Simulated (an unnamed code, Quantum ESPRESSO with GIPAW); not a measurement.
**Shieldings and field gradients in Li3GaF6**

What would the 19F NMR spectrum of Li3GaF6 look like, and which site gives which line?

Program: Quantum ESPRESSO with GIPAW 8.0dev (patched build). Level of theory: DFT, PBEsol, plane-wave PAW (pslibrary 1.0.0 recipes), scalar-relativistic, GIPAW; a patched development version of the program. Results are calculated unless marked as measured.

### 1. The starting structure

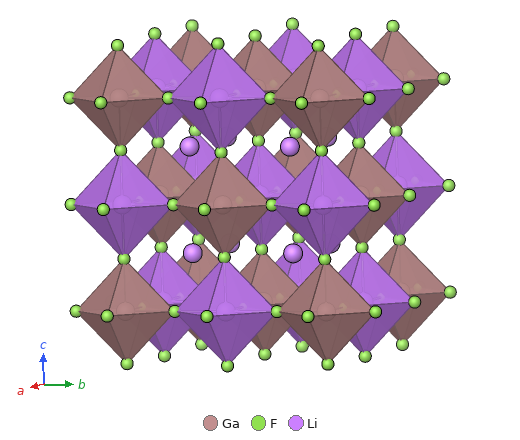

Start, viewed slightly off an axis; gallium pink, fluorine green, lithium purple. This picture shows the conventional cell, with its axes. Some periodic images of atoms are drawn too.

The cell is a computed entry of the Materials Project; it need not be the form that is stable at ambient conditions.

This structure had its atoms relaxed beforehand (DFT, PBEsol, plane-wave PAW (pslibrary 1.0.0 recipes), Quantum ESPRESSO with GIPAW), starting from the database entry, since shieldings follow bond lengths closely.

### 2. Ground state

First the ground state. The response equations take the occupied wavefunctions as exact, so conv_thr is set much tighter than for an energy. No empty states are asked for: the response is solved without them. The mesh has a spacing of 0.48 Å⁻¹ at most. The PAW files were made with ld1.x from the pslibrary 1.0.0 recipes, with GIPAW reconstruction switched on (the recipe of F slightly mended, as the packaged one fails to give a sound file).

Input file scf.in:

```
&control
  calculation = 'scf'
  prefix = 'x'
  outdir = './tmp/'
  pseudo_dir = './'
/
&system
  ibrav = 0
  nat = 10
  ntyp = 3
  ecutwfc = 70
  ecutrho = 420
  nbnd = 32
/
&electrons
  conv_thr = 1.0d-10
  mixing_beta = 0.7
  electron_maxstep = 100
/
ATOMIC_SPECIES
  Ga 69.723 Ga.pbesol-dn-kjpaw_psl.1.0.0-gipaw.UPF
  F 18.998 F.pbesol-n-kjpaw_psl.1.0.0-gipaw.UPF
  Li 6.940 Li.pbesol-sl-kjpaw_psl.1.0.0-gipaw.UPF
CELL_PARAMETERS angstrom
  0.00000000 3.85134000 3.85134000
  3.85134000 0.00000000 3.85134000
  3.85134000 3.85134000 0.00000000
ATOMIC_POSITIONS crystal
  Ga 0.00000000 -0.00000000 0.00000000
  F 0.75448752 0.24551248 0.24551248
  F 0.75448752 0.24551248 0.75448752
  F 0.24551248 0.75448752 0.24551248
  F 0.75448752 0.75448752 0.24551248
  F 0.24551248 0.75448752 0.75448752
  F 0.24551248 0.24551248 0.75448752
  Li 0.50000000 0.50000000 0.50000000
  Li 0.75000000 0.75000000 0.75000000
  Li 0.25000000 0.25000000 0.25000000
K_POINTS automatic
  3 3 3 0 0 0
```

On the command line:

```bash
$ mpirun -np 4 pw.x -nk 4 -in scf.in > scf.out
```

Log:

```text
[...]
as large as its charge; the limit is 4.5
     Functions over the limit replaced by smooth ones with the moment of the charge, as mend_augmentation asks: 1
     This moves results (see INPUT_PW). Waves and levels in the save fit builds from 8.0dev_s219 on
     using ibrav=0 with symmetry is DISCOURAGED, use correct ibrav instead

     bravais-lattice index     =            0
     lattice parameter (alat)  =      10.2926  a.u.
     unit-cell volume          =     771.0138 (a.u.)^3
     number of atoms/cell      =           10
     number of atomic types    =            3
     number of electrons       =        64.00
     number of Kohn-Sham states=           32
     kinetic-energy cutoff     =      70.0000  Ry
     charge density cutoff     =     420.0000  Ry
     scf convergence threshold =      1.0E-10
     mixing beta               =       0.7000
     number of iterations used =            8  plain     mixing
     Exchange-correlation= SLA-PW-PSX-PSC
                           (   1   4  10   8   0   0   0)
[...]
Ga               13.00    69.72300     Ga( 1.00)
     F                 7.00    18.99800     F ( 1.00)
     Li                3.00     6.94000     Li( 1.00)

     48 Sym. Ops., with inversion, found
[...]
number of k points=     4
[...]
Dense  grid:   112027 G-vectors     FFT dimensions: (  72,  72,  72)

     Smooth grid:    61143 G-vectors     FFT dimensions: (  60,  60,  60)

     Initial potential from superposition of free atoms

     starting charge      63.9829, renormalised to      64.0000
     Starting wfcs are   48 randomized atomic wfcs

     Self-consistent Calculation

     iteration #  1     ecut=    70.00 Ry     beta= 0.70
     Davidson diagonalization with overlap
     ethr =  1.00E-02,  avg # of iterations =  1.0

     total energy              =    -672.70614126 Ry
     estimated scf accuracy    <       1.09627769 Ry

     iteration #  2     ecut=    70.00 Ry     beta= 0.70
     Davidson diagonalization with overlap
     ethr =  1.71E-03,  avg # of iterations =  7.2

     total energy              =    -673.15922953 Ry
     estimated scf accuracy    <       1.21457820 Ry

     iteration #  3     ecut=    70.00 Ry     beta= 0.70
     Davidson diagonalization with overlap
     ethr =  1.71E-03,  avg # of iterations =  3.0

     total energy              =    -673.36703800 Ry
     estimated scf accuracy    <       0.04926417 Ry

[...]
total energy              =    -673.39874869 Ry
[...]
iteration # 12     ecut=    70.00 Ry     beta= 0.70
     Davidson diagonalization with overlap
     ethr =  3.47E-12,  avg # of iterations =  3.2

     total energy              =    -673.39874869 Ry
     estimated scf accuracy    <          5.9E-10 Ry

     iteration # 13     ecut=    70.00 Ry     beta= 0.70
     Davidson diagonalization with overlap
     ethr =  9.25E-13,  avg # of iterations =  5.5

     End of self-consistent calculation
     [one-electron energies left out]

!    total energy              =    -673.39874869 Ry
     total all-electron energy =     -5126.117295 Ry
     estimated scf accuracy    <          2.4E-11 Ry

     The total energy is the sum of the following terms:
     one-electron contribution =    -331.78525004 Ry
     hartree contribution      =     204.70057126 Ry
     xc contribution           =    -105.65779012 Ry
     ewald contribution        =    -266.71019416 Ry
     one-center paw contrib.   =    -173.94608562 Ry

     convergence has been achieved in  13 iterations
[...]
JOB DONE.
```

The job ended after 20 s (4 MPI ranks of Arm Neoverse V1, shared host; peak memory 0.87 GiB; 79 s of CPU time).

It converged in 13 cycles to an estimated accuracy of 2e-11 Ry, on 4 irreducible k-points.

### 3. Shieldings

The job finds the current that a weak uniform field induces (applied as a long wave, q_gipaw) and the field that this current makes at each nucleus. On atoms with p or d valence electrons much of the paramagnetic part arises close to the nucleus, where the PAW partial waves rebuild the true states. pawproj makes the reconstruction use the PAW data sets' own projectors.

Input file nmr.in:

```
&inputgipaw
  job = 'nmr'
  prefix = 'x'
  tmp_dir = './tmp/'
  restart_mode = 'from_scratch'
  verbosity = 'low'
  q_gipaw = 0.01
  spline_ps = .true.
  conv_threshold = 1.0d-11
  use_nmr_macroscopic_shape = .false.
  pawproj(1) = .true.
  pawproj(2) = .true.
  pawproj(3) = .true.
/
```

On the command line:

```bash
$ mpirun -np 4 gipaw.x -in nmr.in > nmr.out
```

Log:

```text
[banner, memory and clock lines left out]
[a note of our patched build left out]

     Parallelizing q-star over 1 images

     IMPORTANT: XC functional enforced from input :
     Exchange-correlation= PBESOL
                           (   1   4  10   8   0   0   0)
     Any further DFT definition will be discarded
     Please, verify this is what you really want

     In Ga.pbesol-dn-kjpaw_psl.1.0.0-gipaw.UPF the largest augmentation function (projectors 3 and 5, L = 1) is 7.7 times
     as large as its charge; the limit is 4.5
     Functions over the limit replaced by smooth ones with the moment of the charge, as in the saved run: 1

[...]
alpha_pv=     86.0328 eV

     spline_ps is .false., expect some extrapolation errors

     q-space interpolation up to    84.00 Rydberg

     GIPAW job: nmr
     NMR macroscopic correction: no
[...]
Computing the magnetic susceptibility     isolve=0    ethr=  0.1000E-10
     Starting from scratch
     k-point #    1 of     4      pool #  1    cpu time:       1.2
[...]
End of magnetic susceptibility calculation

     f-sum rule (1st term):
           -45.1705         -0.0000          0.0000
            -0.0000        -45.1705         -0.0000
            -0.0000         -0.0000        -45.1705

     f-sum rule (2nd term):
            -2.1974         -0.0000         -0.0000
            -0.0000         -2.1974         -0.0000
            -0.0000         -0.0000         -2.1974

     f-sum rule (should be   -47.3599):
           -47.3679         -0.0000          0.0000
            -0.0000        -47.3679         -0.0000
            -0.0000         -0.0000        -47.3679

[... susceptibilities left out ...]
     Contributions to the NMR chemical shifts: -------------------------------

     Macroscopic shape contribution in ppm:                    0.00
             0.0000          0.0000          0.0000
             0.0000          0.0000          0.0000
             0.0000          0.0000          0.0000

     Core contribution in ppm:

     Atom  1  Ga  pos: (  0.000000  0.000000  0.000000)  core sigma:        2361.94
     Atom  2  F   pos: (  0.347207  0.707107  0.707107)  core sigma:         305.83
     Atom  3  F   pos: (  0.707107  1.067006  0.707107)  core sigma:         305.83
     Atom  4  F   pos: (  0.707107  0.347207  0.707107)  core sigma:         305.83
     Atom  5  F   pos: (  0.707107  0.707107  1.067006)  core sigma:         305.83
     Atom  6  F   pos: (  1.067006  0.707107  0.707107)  core sigma:         305.83
     Atom  7  F   pos: (  0.707107  0.707107  0.347207)  core sigma:         305.83
     Atom  8  Li  pos: (  0.707107  0.707107  0.707107)  core sigma:           0.00
     Atom  9  Li  pos: (  1.060660  1.060660  1.060660)  core sigma:           0.00
     Atom 10  Li  pos: (  0.353553  0.353553  0.353553)  core sigma:           0.00

     Bare contribution in ppm:

     Atom  1  Ga  pos: (  0.000000  0.000000  0.000000)  bare sigma:        -249.73
[...]
Atom  2  F   pos: (  0.347207  0.707107  0.707107)  bare sigma:          93.42
[...]
Atom  3  F   pos: (  0.707107  1.067006  0.707107)  bare sigma:          93.42
[...]
Atom  4  F   pos: (  0.707107  0.347207  0.707107)  bare sigma:          93.42
[...]
Atom  5  F   pos: (  0.707107  0.707107  1.067006)  bare sigma:          93.42
[...]
Atom  6  F   pos: (  1.067006  0.707107  0.707107)  bare sigma:          93.42
[...]
Atom  7  F   pos: (  0.707107  0.707107  0.347207)  bare sigma:          93.42
[...]
Atom  8  Li  pos: (  0.707107  0.707107  0.707107)  bare sigma:          13.70
[...]
Atom  9  Li  pos: (  1.060660  1.060660  1.060660)  bare sigma:          13.61
[...]
Atom 10  Li  pos: (  0.353553  0.353553  0.353553)  bare sigma:          13.61
[...]
Diamagnetic contribution in ppm:

     Atom  1  Ga  pos: (  0.000000  0.000000  0.000000)  dia sigma:         252.51
[...]
Atom  2  F   pos: (  0.347207  0.707107  0.707107)  dia sigma:          43.03
[...]
Atom  3  F   pos: (  0.707107  1.067006  0.707107)  dia sigma:          43.03
[...]
Atom  4  F   pos: (  0.707107  0.347207  0.707107)  dia sigma:          43.03
[...]
Atom  5  F   pos: (  0.707107  0.707107  1.067006)  dia sigma:          43.03
[...]
Atom  6  F   pos: (  1.067006  0.707107  0.707107)  dia sigma:          43.03
[...]
Atom  7  F   pos: (  0.707107  0.707107  0.347207)  dia sigma:          43.03
[...]
Atom  8  Li  pos: (  0.707107  0.707107  0.707107)  dia sigma:          70.08
[...]
Atom  9  Li  pos: (  1.060660  1.060660  1.060660)  dia sigma:          72.23
[...]
Atom 10  Li  pos: (  0.353553  0.353553  0.353553)  dia sigma:          72.23
[...]
Paramagnetic contribution in ppm:

     Atom  1  Ga  pos: (  0.000000  0.000000  0.000000)  para sigma:       -1742.21
[...]
Atom  2  F   pos: (  0.347207  0.707107  0.707107)  para sigma:         156.07
[...]
Atom  3  F   pos: (  0.707107  1.067006  0.707107)  para sigma:         156.07
[...]
Atom  4  F   pos: (  0.707107  0.347207  0.707107)  para sigma:         156.07
[...]
Atom  5  F   pos: (  0.707107  0.707107  1.067006)  para sigma:         156.07
[...]
Atom  6  F   pos: (  1.067006  0.707107  0.707107)  para sigma:         156.07
[...]
Atom  7  F   pos: (  0.707107  0.707107  0.347207)  para sigma:         156.07
[...]
Atom  8  Li  pos: (  0.707107  0.707107  0.707107)  para sigma:          -1.41
[...]
Atom  9  Li  pos: (  1.060660  1.060660  1.060660)  para sigma:          -0.48
[...]
Atom 10  Li  pos: (  0.353553  0.353553  0.353553)  para sigma:          -0.48
[...]
Paramagnetic US occ-occ contribution in ppm:

     Atom  1  Ga  pos: (  0.000000  0.000000  0.000000)  para_oo sigma:          -6.55
[...]
Atom  2  F   pos: (  0.347207  0.707107  0.707107)  para_oo sigma:           2.59
[...]
Atom  3  F   pos: (  0.707107  1.067006  0.707107)  para_oo sigma:           2.59
[...]
Atom  4  F   pos: (  0.707107  0.347207  0.707107)  para_oo sigma:           2.59
[...]
Atom  5  F   pos: (  0.707107  0.707107  1.067006)  para_oo sigma:           2.59
[...]
Atom  6  F   pos: (  1.067006  0.707107  0.707107)  para_oo sigma:           2.59
[...]
Atom  7  F   pos: (  0.707107  0.707107  0.347207)  para_oo sigma:           2.59
[...]
Atom  8  Li  pos: (  0.707107  0.707107  0.707107)  para_oo sigma:          -0.01
[...]
Atom  9  Li  pos: (  1.060660  1.060660  1.060660)  para_oo sigma:          -0.00
[...]
Atom 10  Li  pos: (  0.353553  0.353553  0.353553)  para_oo sigma:          -0.00
[...]
Paramagnetic US L_R Q_R contribution in ppm:

     Atom  1  Ga  pos: (  0.000000  0.000000  0.000000)  para_lq sigma:        1081.29
[...]
Atom  2  F   pos: (  0.347207  0.707107  0.707107)  para_lq sigma:        -296.35
[...]
Atom  3  F   pos: (  0.707107  1.067006  0.707107)  para_lq sigma:        -296.35
[...]
Atom  4  F   pos: (  0.707107  0.347207  0.707107)  para_lq sigma:        -296.35
[...]
Atom  5  F   pos: (  0.707107  0.707107  1.067006)  para_lq sigma:        -296.35
[...]
Atom  6  F   pos: (  1.067006  0.707107  0.707107)  para_lq sigma:        -296.35
[...]
Atom  7  F   pos: (  0.707107  0.707107  0.347207)  para_lq sigma:        -296.35
[...]
Atom  8  Li  pos: (  0.707107  0.707107  0.707107)  para_lq sigma:          -0.22
[...]
Atom  9  Li  pos: (  1.060660  1.060660  1.060660)  para_lq sigma:          -0.05
[...]
Atom 10  Li  pos: (  0.353553  0.353553  0.353553)  para_lq sigma:          -0.05
[...]
Total NMR chemical shifts in ppm: ---------------------------------------
     (adopting the Simpson convention for anisotropy and asymmetry)-----------

     Atom  1  Ga  pos: (  0.000000  0.000000  0.000000)  Total sigma:        1697.25
          1697.2497         -0.0000         -0.0000
             0.0000       1697.2497         -0.0000
            -0.0000         -0.0000       1697.2497

     Ga      1    anisotropy:      0.00    eta:    0.0000
[...]
Atom  2  F   pos: (  0.347207  0.707107  0.707107)  Total sigma:         304.58
           362.9496          0.0000          0.0000
             0.0000        275.3956          0.0000
             0.0000         -0.0000        275.3956

     F       2    anisotropy:     87.55    eta:    0.0000
[...]
Atom  3  F   pos: (  0.707107  1.067006  0.707107)  Total sigma:         304.58
[... its tensor is left out ...]
     Atom  4  F   pos: (  0.707107  0.347207  0.707107)  Total sigma:         304.58
[... its tensor is left out ...]
     Atom  5  F   pos: (  0.707107  0.707107  1.067006)  Total sigma:         304.58
[... its tensor is left out ...]
     Atom  6  F   pos: (  1.067006  0.707107  0.707107)  Total sigma:         304.58
[... its tensor is left out ...]
     Atom  7  F   pos: (  0.707107  0.707107  0.347207)  Total sigma:         304.58
[... its tensor is left out ...]
     Atom  8  Li  pos: (  0.707107  0.707107  0.707107)  Total sigma:          82.13
            82.1329         -0.0000         -0.0000
            -0.0000         82.1329         -0.0000
            -0.0000         -0.0000         82.1329

     Li      8    anisotropy:     -0.00    eta:    0.0000
[...]
Atom  9  Li  pos: (  1.060660  1.060660  1.060660)  Total sigma:          85.32
            85.3195          0.0000         -0.0000
            -0.0000         85.3195         -0.0000
             0.0000          0.0000         85.3195

     Li      9    anisotropy:      0.00    eta:    0.0000
[...]
Atom 10  Li  pos: (  0.353553  0.353553  0.353553)  Total sigma:          85.32
[... its tensor is left out ...]
```

The job ended after 4.5 min (4 MPI ranks; peak memory 0.64 GiB; 18 min of CPU time).

(Part 1 of 2 ends here.)

[Banner, clock, file and message-heading lines were taken out of the pw.x and gipaw.x logs.]

[Logs are printed without paths, hosts, clocks, repeated set-up lines and the standing remarks that a program may print on its own settings, such as how far it seeks lower states.]

[Hosts, paths, dates, database ids (printed as entryN), source tags and the programs' standing remarks are cut or masked in the printed files.]

[Where no reference line passes its bar on scatter, no shift is given, so a measured shift of this compound may stand uncompared.]
